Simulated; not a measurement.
# C₂H₃F₃InN: a spread of methods and bases

How do the results and run time of C₂H₃F₃InN respond when the settings are drawn wide?

The runs use an electronic-structure code, Gaussian basis; the settings change from run to run.

## 1. The molecule

The structure was relaxed beforehand with PBE0-D4 in a triple-zeta def2 set. In takes a core potential in def2 sets; no spin-orbit term is included.

10 atoms, charge 0, spin multiplicity 1.

Atoms are counted from 1 here; the program's logs count them from 0.

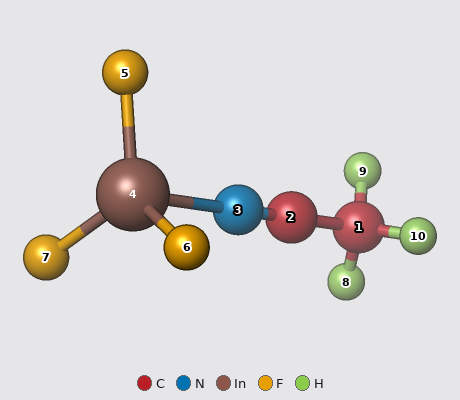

The geometry (carbon red, nitrogen blue, indium brown, fluorine amber, hydrogen green); atoms are numbered from 1 in the order of the file.

## 2. wB97M-V/def2-TZVPD

This run has multiplicity 3, restricted open-shell orbitals, atoms shaken by 0.08 Å, a grid of angular degree 23.

File in.yaml:

```yaml
crystal:
  periodic: [false, false, false]
  atoms:
    - {symbol: C, position_ang: [0.259293, -1.203385, 1.726558]}
    - {symbol: C, position_ang: [0.042428, -0.525381, 0.612202]}
    - {symbol: N, position_ang: [-0.034361, 0.218713, -0.262998]}
    - {symbol: In, position_ang: [-0.372916, 1.367528, -2.127646]}
    - {symbol: F, position_ang: [1.694197, 1.772518, -2.319632]}
    - {symbol: F, position_ang: [-1.512392, 2.827768, -1.391920]}
    - {symbol: F, position_ang: [-1.145794, 0.194750, -3.146045]}
    - {symbol: H, position_ang: [-0.462577, -2.042142, 1.925683]}
    - {symbol: H, position_ang: [1.258310, -1.603907, 1.922284]}
    - {symbol: H, position_ang: [-0.005188, -0.655530, 2.845295]}
basis:
  gaussian: {orbitals: def2-TZVPD, final_grid: {core_spheres: 8, valence_spheres: 7, degree: 23}}
magnetization: {spin_polarized: false, initial_magnetization: 2}
hamiltonian: {xc: {name: wB97M-V}}
```

Launch:

```bash
> dft run in.yaml --threads 4 --pin off --events-out ev --progress --plain --max-ram 11315MiB
```

Standard output, cut to the lines that bear on the results:

```text
Functional definition: wB97M-V
  name "wB97M-V"
  cite "Mardirossian & Head-Gordon, J. Chem. Phys. 144, 214110 (2016) doi:10.1063/1.4952647"
  cite "Becke, J. Chem. Phys. 107, 8554 (1997) doi:10.1063/1.475007"
  cite "Vydrov & Van Voorhis, J. Chem. Phys. 133, 244103 (2010) doi:10.1063/1.3521275"
  # Of w^i u^j: cxij and so on, Table III.
[...]
  gx(w, u) = 1 - cx + cx01*u + cx10*w
  gss(w, u) = css00 + css04*u^4 + css10*w + css20*w^2 + css43*w^4*u^3
  gos(w, u) = cos00 + cos10*w + (cos20 + cos21*u)*w^2 + (cos60 + cos61*u)*w^6
[...]
      + integral(e_c_pw_mod_opposite_spin*gos(b97_w_opposite, b97_u_opposite)) + vv10(b, c)
1749 factors; their error is unknown
525 factors; integrals over basis functions are off by at most 2.7e-5 eV
[...]
mean field -16932.21368767 eV, -622.2473759553 hartree, gradient 2.8e-6 eV, S^2 2.000000; 7 other end points of the search recorded, 0 dependent functions left out
reference -16932.21377199 eV, -622.2473790539 hartree; 36, 34 occupied and 278, 280 virtual orbitals, 1749 factors
Total energy: -16932.21377199 eV, -622.2473790539 hartree
```

Run time: 3.1 min. Hardware: 4 threads of Arm Neoverse V2, shared host; peak memory 2.6 GiB.

## 3. RPBE/x2c-TZVPPall

File in.yaml:

```yaml
crystal:
  periodic: [false, false, false]
  atoms:
    - {symbol: C, position_ang: [0.255545, -1.291435, 1.914078]}
    - {symbol: C, position_ang: [0.101240, -0.493038, 0.724450]}
    - {symbol: N, position_ang: [-0.021722, 0.139467, -0.219363]}
    - {symbol: In, position_ang: [-0.260737, 1.397288, -2.085631]}
    - {symbol: F, position_ang: [1.614716, 1.754370, -2.436458]}
    - {symbol: F, position_ang: [-1.330790, 2.831810, -1.333941]}
    - {symbol: F, position_ang: [-1.158904, 0.090421, -3.205076]}
    - {symbol: H, position_ang: [-0.470438, -2.105986, 1.902853]}
    - {symbol: H, position_ang: [1.264766, -1.705009, 1.947053]}
    - {symbol: H, position_ang: [0.089323, -0.669089, 2.794836]}
basis:
  gaussian: {orbitals: x2c-TZVPPall}
hamiltonian: {xc: {name: RPBE}}
```

The command is unchanged.

Standard output:

```text
Functional definition: RPBE
  name "RPBE"
  cite "Hammer, Hansen & Nørskov, Phys. Rev. B 59, 7413 (1999) doi:10.1103/PhysRevB.59.7413"
  cite "Perdew, Burke & Ernzerhof, Phys. Rev. Lett. 77, 3865 (1996) doi:10.1103/PhysRevLett.77.3865"
  parameter kappa = 0.804
  parameter beta = 0.06672455060314922
  exchange = rpbe_x(kappa = kappa, mu = beta*pi^2/3)
  correlation = pbe_c(beta = beta)
1713 factors; their error is unknown
mean field evaluation 1: about -171793.3110 eV, gradient 9.6e1 eV
mean field evaluation 2: about -171730.9680 eV, gradient 2.2e2 eV
mean field evaluation 4: about -171808.6731 eV, gradient 7.9e0 eV
mean field evaluation 8: about -171808.8063 eV, gradient 9.0e-2 eV
mean field evaluation 16: about -171808.7833 eV, gradient 2.9e-4 eV
mean field -171808.78332454 eV, -6313.8563310008 hartree, gradient 7.7e-5 eV, S^2 0.000000; 0 other end points of the search recorded, 0 dependent functions left out
reference -171808.78337932 eV, -6313.8563330139 hartree; 49, 49 occupied and 239, 239 virtual orbitals, 1713 factors
Total energy: -171808.78337932 eV, -6313.8563330139 hartree
Relativity: scalar
```

Run time: 3.1 s. Hardware: 4 threads of Arm Neoverse V2, shared host.

## 4. PBEsol/def2-SVPD

Set apart from the defaults: atoms shaken by 0.03 Å, a point charge of 1.00 e beside it, D3(BJ) dispersion.

File in.yaml:

```yaml
crystal:
  periodic: [false, false, false]
  atoms:
    - {symbol: C, position_ang: [0.275488, -1.297793, 1.884300]}
    - {symbol: C, position_ang: [0.082988, -0.490149, 0.740439]}
    - {symbol: N, position_ang: [-0.028281, 0.120189, -0.168494]}
    - {symbol: In, position_ang: [-0.262644, 1.399208, -2.107084]}
    - {symbol: F, position_ang: [1.657751, 1.706113, -2.466770]}
    - {symbol: F, position_ang: [-1.357756, 2.843678, -1.350146]}
    - {symbol: F, position_ang: [-1.140098, 0.098364, -3.226530]}
    - {symbol: H, position_ang: [-0.488754, -2.119238, 1.913244]}
    - {symbol: H, position_ang: [1.282342, -1.704779, 1.935462]}
    - {symbol: H, position_ang: [0.090696, -0.661833, 2.776816]}
basis:
  gaussian: {orbitals: def2-SVPD, point_charges: [{charge: 1.00, position_ang: [6.051, -0.427, -0.706]}]}
hamiltonian: {xc: {name: PBEsol}, dispersion: d3bj}
output: {forces: true}
```

Same command.

Standard output, cut to the lines that bear on the results:

```text
Functional definition: PBEsol
  name "PBEsol"
  cite "Perdew et al., Phys. Rev. Lett. 100, 136406 (2008) doi:10.1103/PhysRevLett.100.136406"
  cite "Perdew, Burke & Ernzerhof, Phys. Rev. Lett. 77, 3865 (1996) doi:10.1103/PhysRevLett.77.3865"
  parent pbesol
[...]
1613 factors; their error is unknown
[...]
mean field -16874.60959405 eV, -620.1304645602 hartree, gradient 6.7e-5 eV, S^2 0.000000; 0 other end points of the search recorded, 0 dependent functions left out
[...]
reference -16874.60965843 eV, -620.1304669262 hartree; 35, 35 occupied and 150, 150 virtual orbitals, 1613 factors
Total energy: -16874.68610151 eV, -620.1332761574 hartree
Atom 0 at     0.275488    -1.297793     1.884300 Å, force    -1.136072    -0.301678     1.115570 eV/Å
Atom 1 at     0.082988    -0.490149     0.740439 Å, force     1.003402    -4.761898     6.597766 eV/Å
Atom 2 at    -0.028281     0.120189    -0.168494 Å, force    -0.979762     5.420534    -7.959898 eV/Å
Atom 3 at    -0.262644     1.399208    -2.107084 Å, force     0.025707     0.452155     0.645408 eV/Å
Atom 4 at     1.657751     1.706113    -2.466770 Å, force     0.316877    -0.070652     0.114602 eV/Å
Atom 5 at    -1.357756     2.843678    -1.350146 Å, force     0.079465     0.051072     0.077065 eV/Å
Atom 6 at    -1.140098     0.098364    -3.226530 Å, force    -0.315957    -0.672042    -0.496747 eV/Å
Atom 7 at    -0.488754    -2.119238     1.913244 Å, force     0.354583     0.202272    -0.065824 eV/Å
Atom 8 at     1.282342    -1.704779     1.935462 Å, force     0.586724    -0.304749    -0.014597 eV/Å
Atom 9 at     0.090696    -0.661833     2.776816 Å, force     0.086726    -0.098586     0.097489 eV/Å
Dipole moment:    -0.011355    -1.062697     1.627994 e Å
```

Run time: 2.4 s. Hardware: 4 threads of Arm Neoverse V2, shared host.

Largest force 9.680 eV/Å, dipole 9.34 D.

## 5. revPBE/def2-TZVPD

This run has atoms shaken by 0.08 Å, D3(BJ) dispersion, the search for lower states set to full.

File in.yaml:

```yaml
crystal:
  periodic: [false, false, false]
  atoms:
    - {symbol: C, position_ang: [0.293015, -1.376489, 1.939035]}
    - {symbol: C, position_ang: [0.117185, -0.551354, 0.767780]}
    - {symbol: N, position_ang: [0.095598, -0.042685, -0.319747]}
    - {symbol: In, position_ang: [-0.260257, 1.385830, -2.054529]}
    - {symbol: F, position_ang: [1.636704, 1.842929, -2.410034]}
    - {symbol: F, position_ang: [-1.452150, 2.847956, -1.519694]}
    - {symbol: F, position_ang: [-1.035861, 0.136745, -3.171349]}
    - {symbol: H, position_ang: [-0.511248, -1.944242, 1.914156]}
    - {symbol: H, position_ang: [1.283378, -1.684345, 1.861225]}
    - {symbol: H, position_ang: [0.131149, -0.723701, 2.780183]}
basis:
  gaussian: {orbitals: def2-TZVPD}
hamiltonian: {xc: {name: revPBE}, dispersion: d3bj}
scf: {lower_state_search: full}
```

Launched as before.

Standard output, cut to the lines that bear on the results:

```text
Functional definition: revPBE
  name "revPBE"
  cite "Zhang & Yang, Phys. Rev. Lett. 80, 890 (1998) doi:10.1103/PhysRevLett.80.890"
  cite "Perdew, Burke & Ernzerhof, Phys. Rev. Lett. 77, 3865 (1996) doi:10.1103/PhysRevLett.77.3865"
[...]
1702 factors; their error is unknown
[...]
mean field -16941.80893933 eV, -622.5999949498 hartree, gradient 2.8e-5 eV, S^2 0.000000; 0 other end points of the search recorded, 0 dependent functions left out
reference -16941.80901910 eV, -622.5999978814 hartree; 35, 35 occupied and 279, 279 virtual orbitals, 1702 factors
Total energy: -16942.22349221 eV, -622.6152294872 hartree
```

Run time: 11 s. Hardware: 4 threads of Arm Neoverse V2, shared host; peak memory 0.64 GiB.

## 6. SVWN5/def2-TZVPD

Set apart from the defaults: multiplicity 3, atoms shaken by 0.03 Å.

File in.yaml:

```yaml
crystal:
  periodic: [false, false, false]
  atoms:
    - {symbol: C, position_ang: [0.273812, -1.290543, 1.899191]}
    - {symbol: C, position_ang: [0.135473, -0.523456, 0.713998]}
    - {symbol: N, position_ang: [-0.027819, 0.126625, -0.186648]}
    - {symbol: In, position_ang: [-0.274536, 1.409087, -2.076572]}
    - {symbol: F, position_ang: [1.561433, 1.782261, -2.387187]}
    - {symbol: F, position_ang: [-1.307281, 2.780527, -1.361488]}
    - {symbol: F, position_ang: [-1.213937, 0.097941, -3.179703]}
    - {symbol: H, position_ang: [-0.463365, -2.122435, 1.927038]}
    - {symbol: H, position_ang: [1.276450, -1.687442, 2.010933]}
    - {symbol: H, position_ang: [0.074865, -0.667989, 2.772204]}
basis:
  gaussian: {orbitals: def2-TZVPD}
magnetization: {spin_polarized: true, initial_magnetization: 2}
hamiltonian: {xc: {name: SVWN5}}
output: {forces: true}
```

Same command.

Standard output, cut to the lines that bear on the results:

```text
Functional definition: SVWN5
  name "SVWN5"
  cite "Dirac, Proc. Camb. Phil. Soc. 26, 376 (1930) doi:10.1017/S0305004100016108"
  cite "Slater, Phys. Rev. 81, 385 (1951) doi:10.1103/PhysRev.81.385"
  cite "Vosko, Wilk & Nusair, Can. J. Phys. 58, 1200 (1980) doi:10.1139/p80-159"
[...]
1702 factors; their error is unknown
[...]
mean field -16847.66515082 eV, -619.1402745352 hartree, gradient 2.5e-6 eV, S^2 2.001789; 10 other end points of the search recorded, 0 dependent functions left out
[...]
reference -16847.66522718 eV, -619.1402773412 hartree; 36, 34 occupied and 278, 280 virtual orbitals, 1702 factors
Total energy: -16847.66522718 eV, -619.1402773412 hartree
Atom 0 at     0.273812    -1.290543     1.899191 Å, force    -0.558739    -0.455622     0.163070 eV/Å
Atom 1 at     0.135473    -0.523456     0.713998 Å, force     0.342674    -1.987053     3.011905 eV/Å
Atom 2 at    -0.027819     0.126625    -0.186648 Å, force    -0.437415     1.966241    -2.750643 eV/Å
Atom 3 at    -0.274536     1.409087    -2.076572 Å, force     0.050090    -1.593957    -0.773435 eV/Å
Atom 4 at     1.561433     1.782261    -2.387187 Å, force     3.145955     0.729912    -0.228378 eV/Å
Atom 5 at    -1.307281     2.780527    -1.361488 Å, force    -2.006276     2.831378     1.700080 eV/Å
Atom 6 at    -1.213937     0.097941    -3.179703 Å, force    -1.223394    -1.722903    -1.158707 eV/Å
Atom 7 at    -0.463365    -2.122435     1.927038 Å, force     0.258811     0.182493    -0.145530 eV/Å
Atom 8 at     1.276450    -1.687442     2.010933 Å, force     0.513301    -0.275556    -0.068313 eV/Å
Atom 9 at     0.074865    -0.667989     2.772204 Å, force    -0.085008     0.325068     0.249952 eV/Å
Dipole moment:     0.215838    -1.077261     1.561918 e Å
```

Wall time 44 s (4 threads of Arm Neoverse V2, shared host); peak memory 1.5 GiB.

Largest force 3.864 eV/Å, dipole 9.17 D, ⟨S²⟩ 2.002.

[end of part 1 of 2]
